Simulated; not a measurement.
# Geometry relaxation of C32S (part 1 of 5)

The run: geometry relaxation of C32S (slab, 33 atoms in the cell). Method and program: DFT PBE, scalar-relativistic, plane waves, PAW, PAW set soft_1, spin-polarised.

The structure derives from an entry of the Crystallography Open Database. The input holds or restrains some coordinates. Forces given for the steps count only the free coordinates.

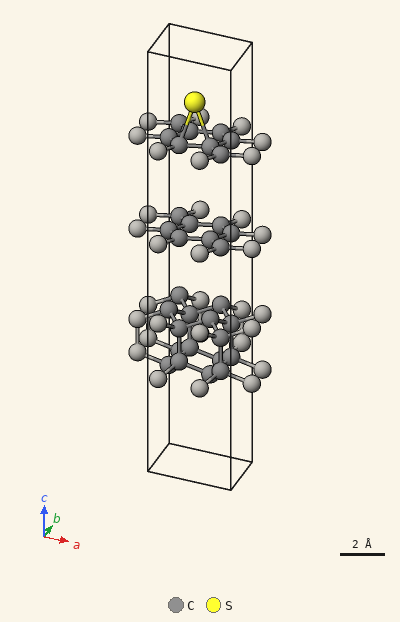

Figure 1. The starting structure (ball-and-stick view of the cell of the calculation, with the vacuum cut short, seen slightly off an axis; neighbours outside the cell are drawn fainter). An atom can appear more than once, as a periodic image. Near neighbours in the periodic cell (some may lie outside the picture): C has 3 C at 1.45 to 1.54 Å; C has 4 C at 1.54 to 1.57 Å; C has 3 C at 1.45 Å and 1 S at 2.18 Å; S has 2 C at 2.18 Å.

Summary

```json
{"quantity": "outcome", "value": "converged under the restraints of the input"}
{"quantity": "electrons treated", "value": "134"}
{"quantity": "free energy", "value": "−8911.4908 eV"}
{"quantity": "work function, top face", "value": "5.29 eV"}
{"quantity": "work function, bottom face", "value": "4.66 eV"}
{"quantity": "Fermi energy", "value": "1.396 eV"}
{"quantity": "gap on the k-point mesh", "value": "0.07 eV"}
{"quantity": "net moment of the cell", "value": "0.01 μB"}
{"quantity": "integrated absolute moment", "value": "5.84 μB"}
{"quantity": "final volume", "value": "573.34 Å³"}
{"quantity": "work function (upper face)", "value": "5.29 eV"}
{"quantity": "largest force (length of the vector) at the end, held atoms and coordinates included", "value": "5.508 eV/Å"}
{"quantity": "hardware", "value": "4 threads of Intel Xeon @ 2.50GHz (Skylake/Cascade Lake), 32 GiB of memory available, shared host"}
{"quantity": "wall time", "value": "5.3 min (CPU time 21 min)"}
{"quantity": "peak memory", "value": "2.2 GiB"}
```

The input
```yaml
crystal:
  lattice:
    - [5.0231639016, 0.0, 0.0]
    - [-2.5115819508, 4.3501875461, 0.0]
    - [0.0, 0.0, 26.2376458028]
  atoms:
    - { symbol: C, position: [0.1666666667, 0.3333333333, 0.1524527021] }
    - { symbol: C, position: [0.1666666667, 0.8333333333, 0.1524527021] }
    - { symbol: C, position: [0.6666666667, 0.3333333333, 0.1524527021] }
    - { symbol: C, position: [0.6666666667, 0.8333333333, 0.1524527021] }
    - { symbol: C, position: [0.3333333333, 0.1666666667, 0.1724419273] }
    - { symbol: C, position: [0.3333333333, 0.6666666667, 0.1724419273] }
    - { symbol: C, position: [0.8333333333, 0.1666666667, 0.1724419273] }
    - { symbol: C, position: [0.8333333333, 0.6666666667, 0.1724419273] }
    - { symbol: C, position: [0.3333333333, 0.1666666667, 0.2321154074] }
    - { symbol: C, position: [0.3333333333, 0.6666666667, 0.2321154074] }
    - { symbol: C, position: [0.8333333333, 0.1666666667, 0.2321154074] }
    - { symbol: C, position: [0.8333333333, 0.6666666667, 0.2321154074] }
    - { symbol: C, position: [0.1666666667, 0.3333333333, 0.2521046326] }
    - { symbol: C, position: [0.1666666667, 0.8333333333, 0.2521046326] }
    - { symbol: C, position: [0.6666666667, 0.3333333333, 0.2521046326] }
    - { symbol: C, position: [0.6666666667, 0.8333333333, 0.2521046326] }
    - { symbol: C, position: [0.1666666667, 0.3333333333, 0.3947290116] }
    - { symbol: C, position: [0.1666666667, 0.8333333333, 0.3947290116] }
    - { symbol: C, position: [0.6666666667, 0.3333333333, 0.3947290116] }
    - { symbol: C, position: [0.6666666667, 0.8333333333, 0.3947290116] }
    - { symbol: C, position: [0.3333333333, 0.1666666667, 0.3947698291] }
    - { symbol: C, position: [0.3333333333, 0.6666666667, 0.3947698291] }
    - { symbol: C, position: [0.8333333333, 0.1666666667, 0.3947698291] }
    - { symbol: C, position: [0.8333333333, 0.6666666667, 0.3947698291] }
    - { symbol: C, position: [0.3333333333, 0.1666666667, 0.5616984814] }
    - { symbol: C, position: [0.3333333333, 0.6666666667, 0.5616984814] }
    - { symbol: C, position: [0.8333333333, 0.1666666667, 0.5616984814] }
    - { symbol: C, position: [0.8333333333, 0.6666666667, 0.5616984814] }
    - { symbol: C, position: [0.1666666667, 0.3333333333, 0.5616680967] }
    - { symbol: C, position: [0.1666666667, 0.8333333333, 0.5616680967] }
    - { symbol: C, position: [0.6666666667, 0.3333333333, 0.5616680967] }
    - { symbol: C, position: [0.6666666667, 0.8333333333, 0.5616680967] }
    - { symbol: S, position: [0.5, 0.25, 0.640180823], spin: 2.0 }
basis:
  ecutwfc: 420
kpoints:
  mp_grid: { grid: [6, 6, 1] }
hamiltonian:
  xc: pbe
  pseudopotentials: { kind: paw, paw: { folder: soft_1 } }
scf:
  occupations: { method: gaussian, width: 0.05 }
output:
  forces: true
  eigenvalues: true
  populations: true
magnetization:
  spin_polarized: true
relax:
  adjacent_minimum: "off"
  f_tol: 0.025
  max_steps: 16
  constraints:
    - { sites: [0, 1, 2, 3, 4, 5, 6, 7, 8, 9, 10, 11, 12, 13, 14, 15, 16, 17, 18, 19, 20, 21, 22, 23, 24, 25, 26, 27, 28, 29, 30, 31] }
    - { sites: [32], fix: xy }
efield:
  axis: 3
  dipole_correction: true
  ramp_width: 0.04
```

Launch command:
```bash
dft run input.yaml --threads 4 --pin off --max-ram 12288MiB --backend cpu --events-out ev --progress --plain --runs-dir out
```

Log
```
Engine: dft, x86_64-unknown-linux-gnu
Pseudopotentials: kind: paw
Pseudopotential: C, paw, valence charge 4, recommended cutoff 420 eV (normal), [file]
Pseudopotential: S, paw, valence charge 6, recommended cutoff 420 eV (normal), [file]
Functional definition: PBE
  parameter kappa = 0.804
  parameter beta = 0.06672455060314922
  exchange = pbe_x(kappa = kappa, mu = beta*pi^2/3)
  correlation = pbe_c(beta = beta)
Crystal: 33 atoms, lattice volume = 573.337 Å³
Basis set: ecut = 420 eV, 11313 PW (Γ), exchange–correlation on 72×72×360 points (8 copies of the dense FFT grid, shifted against one another)
Bands: 101, of which v1, the nominal top of the filled ones, is band 67 counted from 1 (66 counted from 0)
Symmetry: 2 space group operations
k-points: 13 of 36 (time reversal used)
Non-local potential: C, projectors of the file, l = 0: 2, l = 1: 2, l = 2: 1
Non-local potential: S, projectors of the file, l = 0: 2, l = 1: 2, l = 2: 1
PAW form: soft (Blöchl's): semilocal exchange-correlation on the pseudo side does not see the compensation charge
PAW one-centre angular grid: C, 110 points (default); XC on 64 Gauss nodes
PAW one-centre angular grid: S, 110 points (default); XC on 64 Gauss nodes
Starting moments: Σ|m| = 2 μB on 1 of 33 sites
Initial wavefunctions: pseudopotential atomic-orbital guess
Functional: x = pbe(κ = 0.804, μ = 0.2195149727645171), c = pbe(β = 0.06672455060314922)
```
